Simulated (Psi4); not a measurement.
# C4H6 (cyclobutene) at B3LYP/6-31G(d) (spherical functions)

Aim: the vertical singlet–triplet gap of C4H6 (cyclobutene) at B3LYP/6-31G* (spherical functions), from 2 runs. 

The results are computed with Psi4 1.11.

**Experimental background.**

NIST CCCBDB quotes, for the gas: dipole moment 0.13 D.

How close the calculation comes is told below.

### 1 The molecule

C4H6 has 10 atoms, charge 0, and is taken as a singlet. As SMILES, `C1=CCC1`. Geometry: relaxed at PBE0-D4/def2-TZVP.

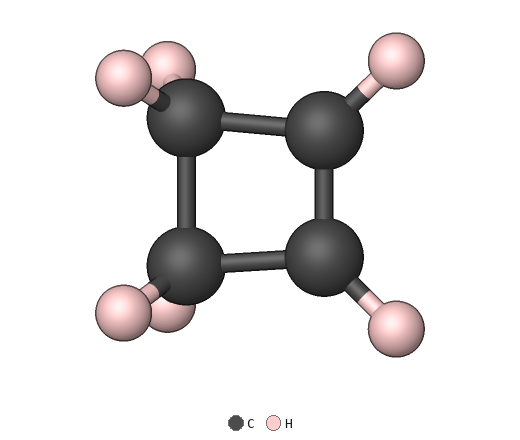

The structure, seen from a chosen angle (carbon dark grey, hydrogen pink).

### 2 A single-point energy at B3LYP/6-31G(d) (spherical functions)

c4h6.py

```python
import psi4

psi4.set_memory(1600000000)
psi4.set_num_threads(1)
psi4.core.set_output_file('run.log', False)

molecule = psi4.geometry("""
C     -0.330000     1.010500    -0.386400
C     -1.095000     0.121800     0.249600
C      0.015700    -0.884200     0.415100
C      0.909300     0.154000    -0.327900
H     -0.516400     1.994800    -0.800900
H     -2.137500     0.111500     0.547000
H     -0.118800    -1.833400    -0.110700
H      0.317500    -1.095900     1.444600
H      1.737300     0.553600     0.264000
H      1.301000    -0.184000    -1.291300
symmetry c1
""")

options = {'basis': '6-31G*', 'puream': True, 'e_convergence': 1e-09, 'd_convergence': 1e-08, 'scf_type': 'pk', 'dft_radial_points': 99, 'dft_spherical_points': 590}
psi4.set_options(options)

e, wfn = psi4.energy("b3lyp", return_wfn=True)
psi4.oeprop(wfn, "LOWDIN_CHARGES", "QUADRUPOLE", "DIPOLE", title="B3LYP")
print(f'b3lyp energy: {e:.10f} Eh')
```

Launch:

```console
python c4h6.py
```

run.log:

```text
=> Loading Basis Set <=

    Name: 6-31G*
    Role: ORBITAL
    Keyword: BASIS

         ---------------------------------------------------------
                                   SCF
                              RKS Reference
                        1 Threads,   1525 MiB Core
         ---------------------------------------------------------

  ==> Geometry <==

    Molecular point group: c1
    Full point group: C1

    Geometry (in Angstrom), charge = 0, multiplicity = 1:

       Center              X                  Y                   Z               Mass
    ------------   -----------------  -----------------  -----------------  -----------------
         C           -0.229858600636     0.929676713677    -0.376370060866    12.000000000000
         C           -0.994858600636     0.040976713677     0.259629939134    12.000000000000
         C            0.115841399364    -0.965023286323     0.425129939134    12.000000000000
         C            1.009441399364     0.073176713677    -0.317870060866    12.000000000000
         H           -0.416258600636     1.913976713677    -0.790870060866     1.007825032230
         H           -2.037358600636     0.030676713677     0.557029939134     1.007825032230
         H           -0.018658600636    -1.914223286323    -0.100670060866     1.007825032230
         H            0.417641399364    -1.176723286323     1.454629939134     1.007825032230
         H            1.837441399364     0.472776713677     0.274029939134     1.007825032230
         H            1.401141399364    -0.264823286323    -1.281270060866     1.007825032230

  Running in c1 symmetry.

  Rotational constants: A =      0.43638  B =      0.41342  C =      0.23076 [cm^-1]
  Rotational constants: A =  13082.22142  B =  12393.89162  C =   6918.11992 [MHz]
  Nuclear repulsion =  113.694935757934644

  Charge       = 0
  Multiplicity = 1
  Electrons    = 30
  Nalpha       = 15
  Nbeta        = 15

  ==> Algorithm <==

  SCF Algorithm Type is PK.
  DIIS enabled.
  MOM disabled.
  Fractional occupation disabled.
  Guess Type is SAD.
  Energy threshold   = 1.00e-09
  Density threshold  = 1.00e-08
  Integral threshold = 1.00e-12

  ==> Primary Basis <==

  Basis Set: 6-31G*
    Blend: 6-31G*
    Number of shells: 36
    Number of basis functions: 68
    Number of Cartesian functions: 72
    Spherical Harmonics?: true
    Max angular momentum: 2

  ==> DFT Potential <==

   => LibXC <=

    Version 7.1.2

   => Composite Functional: B3LYP <=

    B3LYP Hyb-GGA Exchange-Correlation Functional

    Deriv               =              1
    GGA                 =           TRUE
    Meta                =          FALSE

    Exchange Hybrid     =           TRUE
    MP2 Hybrid          =          FALSE

   => Exchange Functionals <=

    0.0800   Slater exchange
    0.7200         Becke 88

   => Exact (HF) Exchange <=

    0.2000               HF

   => Correlation Functionals <=

    0.1900   Vosko, Wilk & Nusair (VWN5_RPA)
    0.8100   Lee, Yang & Parr

   => LibXC Density Thresholds  <==

    XC_HYB_GGA_XC_B3LYP:  1.00E-15

   => Molecular Quadrature <=

    Radial Scheme          =       TREUTLER
    Pruning Scheme         =           NONE
    Nuclear Scheme         =       TREUTLER

    Blocking Scheme        =         OCTREE
    BS radius alpha        =              1
    Pruning alpha          =              1
    Radial Points          =             99
    Spherical Points       =            590
    Total Points           =         545139
    Total Blocks           =           3881
    Max Points             =            256
    Max Functions          =             68
    Weights Tolerance      =       1.00E-15

  ==> Integral Setup <==

  Using in-core PK algorithm.
   Calculation information:
      Number of atoms:                  10
      Number of AO shells:              36
      Number of primitives:             84
      Number of atomic orbitals:        72
      Number of basis functions:        68

      Integral cutoff                 1.00e-12
      Number of threads:                 1

  Performing in-core PK
  Using 5506062 doubles for integral storage.
  We computed 220316 shell quartets total.
  Whereas there are 222111 unique shell quartets.

  ==> DiskJK: Disk-Based J/K Matrices <==

    J tasked:                  Yes
    K tasked:                  Yes
    wK tasked:                  No
    Memory [MiB]:              163
    Schwarz Cutoff:          1E-12

  Cached 50.0% of DFT collocation blocks in 0.494 [GiB].

  Minimum eigenvalue in the overlap matrix is 1.3258035769E-03.
  Reciprocal condition number of the overlap matrix is 2.3564013183E-04.
    Using symmetric orthogonalization.

  ==> Pre-Iterations <==

  SCF Guess: Superposition of Atomic Densities via on-the-fly atomic UHF (no occupation information).

   -------------------------
    Irrep   Nso     Nmo
   -------------------------
     A         68      68
   -------------------------
    Total      68      68
   -------------------------

  ==> Iterations <==

                        Total Energy        Delta E     RMS |[F,P]|

   @RKS iter SAD:  -155.58882959349609   -1.55589e+02   0.00000e+00
   @RKS iter   1:  -155.67350439677537   -8.46748e-02   1.05895e-02 DIIS/ADIIS
   @RKS iter   2:  -155.53017792752939    1.43326e-01   1.32053e-02 DIIS/ADIIS
   @RKS iter   3:  -155.96943117350102   -4.39253e-01   5.11591e-04 DIIS/ADIIS
   @RKS iter   4:  -155.96989055627446   -4.59383e-04   2.06240e-04 DIIS/ADIIS
   @RKS iter   5:  -155.96997140166198   -8.08454e-05   9.38868e-05 DIIS
   @RKS iter   6:  -155.96999223373854   -2.08321e-05   4.22787e-06 DIIS
   @RKS iter   7:  -155.96999227914080   -4.54023e-08   4.26166e-07 DIIS
   @RKS iter   8:  -155.96999227916376   -2.29647e-11   4.13567e-07 DIIS
   @RKS iter   9:  -155.96999227956141   -3.97648e-10   9.06663e-08 DIIS
   @RKS iter  10:  -155.96999227958133   -1.99236e-11   5.11519e-09 DIIS
  Energy and wave function converged.

  ==> Post-Iterations <==

   Electrons on quadrature grid:
      Ntotal   =   29.9999995239 ; deviation = -4.761e-07

    Orbital Energies [Eh]
    ---------------------

    Doubly Occupied:

       1A    -10.174675     2A    -10.174585     3A    -10.173083
       4A    -10.172327     5A     -0.853782     6A     -0.651751
       7A     -0.639504     8A     -0.510663     9A     -0.495929
      10A     -0.455221    11A     -0.375490    12A     -0.357404
      13A     -0.324204    14A     -0.313928    15A     -0.243708

    Virtual:

      16A      0.029123    17A      0.117026    18A      0.141354
      19A      0.144898    20A      0.151691    21A      0.169534
      22A      0.189659    23A      0.212209    24A      0.233026
      25A      0.315242    26A      0.429344    27A      0.489493
      28A      0.544130    29A      0.552096    30A      0.554553
      31A      0.620607    32A      0.638989    33A      0.650804
      34A      0.656533    35A      0.659070    36A      0.789749
      37A      0.799567    38A      0.854465    39A      0.872160
      40A      0.874454    41A      0.922594    42A      0.935892
      43A      0.945010    44A      0.972380    45A      1.074990
      46A      1.141062    47A      1.305643    48A      1.348615
      49A      1.474647    50A      1.555121    51A      1.640400
      52A      1.736877    53A      1.890778    54A      1.897125
      55A      1.997844    56A      2.049831    57A      2.157793
      58A      2.171783    59A      2.204285    60A      2.222894
      61A      2.275578    62A      2.377576    63A      2.431027
      64A      2.542289    65A      2.544049    66A      2.632399
      67A      2.891296    68A      2.930370

    Final Occupation by Irrep:
              A
    DOCC [    15 ]
    NA   [    15 ]
    NB   [    15 ]

  @RKS Final Energy:  -155.96999227958133

   => Energetics <=

    Nuclear Repulsion Energy =            113.6949357579346440
    One-Electron Energy =                -433.5520066869070774
    Two-Electron Energy =                 183.2802852436469720
    DFT Exchange-Correlation Energy =     -19.3932065942558545
    Empirical Dispersion Energy =           0.0000000000000000
    VV10 Nonlocal Energy =                  0.0000000000000000
    Total Energy =                       -155.9699922795813336

Computation Completed

Properties will be evaluated at   0.000000,   0.000000,   0.000000 [a0]

Properties computed using the SCF density matrix

 Multipole Moments:

 ------------------------------------------------------------------------------------
     Multipole            Electronic (a.u.)      Nuclear  (a.u.)        Total (a.u.)
 ------------------------------------------------------------------------------------

 L = 1.  Multiply by 2.5417464519 to convert [e a0] to [Debye]
 Dipole X            :         -1.0761224            1.1099155            0.0337931
 Dipole Y            :          0.8528700           -0.8796648           -0.0267948
 Dipole Z            :         -0.1025850            0.1058212            0.0032363
 Magnitude           :                                                    0.0432482

 ------------------------------------------------------------------------------------

	total time  =         14 seconds =       0.23 minutes

Properties will be evaluated at   0.000000,   0.000000,   0.000000 [a0]

Properties computed using the B3LYP density matrix

 Multipole Moments:

 ------------------------------------------------------------------------------------
     Multipole            Electronic (a.u.)      Nuclear  (a.u.)        Total (a.u.)
 ------------------------------------------------------------------------------------

 L = 1.  Multiply by 2.5417464519 to convert [e a0] to [Debye]
 Dipole X            :         -1.0761224            1.1099155            0.0337931
 Dipole Y            :          0.8528700           -0.8796648           -0.0267948
 Dipole Z            :         -0.1025850            0.1058212            0.0032363
 Magnitude           :                                                    0.0432482

 L = 2.  Multiply by 1.3450342976 to convert [e a0^2] to [Debye ang]
 Quadrupole XX       :        -97.6316389           79.5921806          -18.0394583
 Quadrupole XY       :          9.2099765           -9.1833122            0.0266643
 Quadrupole XZ       :         14.5445999          -14.8143418           -0.2697419
 Quadrupole YY       :        -88.8894068           70.7872238          -18.1021830
 Quadrupole YZ       :         25.2402941          -25.6525796           -0.4122855
 Quadrupole ZZ       :        -46.2664727           27.5815467          -18.6849259
 Traceless XX        :        -20.0357995           20.2718636            0.2360641
 Traceless YY        :        -11.2935673           11.4669068            0.1733394
 Traceless ZZ        :         31.3293668          -31.7387703           -0.4094035

 ------------------------------------------------------------------------------------
  Lowdin Charges: (a.u.)
   Center  Symbol    Alpha    Beta     Spin     Total
       1     C     3.06956  3.06956  0.00000 -0.13911
       2     C     3.06955  3.06955  0.00000 -0.13911
       3     C     3.11221  3.11221  0.00000 -0.22441
       4     C     3.11220  3.11220  0.00000 -0.22441
       5     H     0.44089  0.44089  0.00000  0.11822
       6     H     0.44089  0.44089  0.00000  0.11822
       7     H     0.43867  0.43867  0.00000  0.12266
       8     H     0.43868  0.43868  0.00000  0.12264
       9     H     0.43867  0.43867  0.00000  0.12265
      10     H     0.43868  0.43868  0.00000  0.12264

  Total alpha = 15.00000, Total beta = 15.00000, Total charge = -0.00000
```

The script printed:

```text
b3lyp energy: -155.9699922796 Eh
```

It took 15 s on 1 thread of Intel Xeon Platinum 8488C (Sapphire Rapids), shared host; peak memory 0.79 GiB.

(Continued in part 2 of 2.)
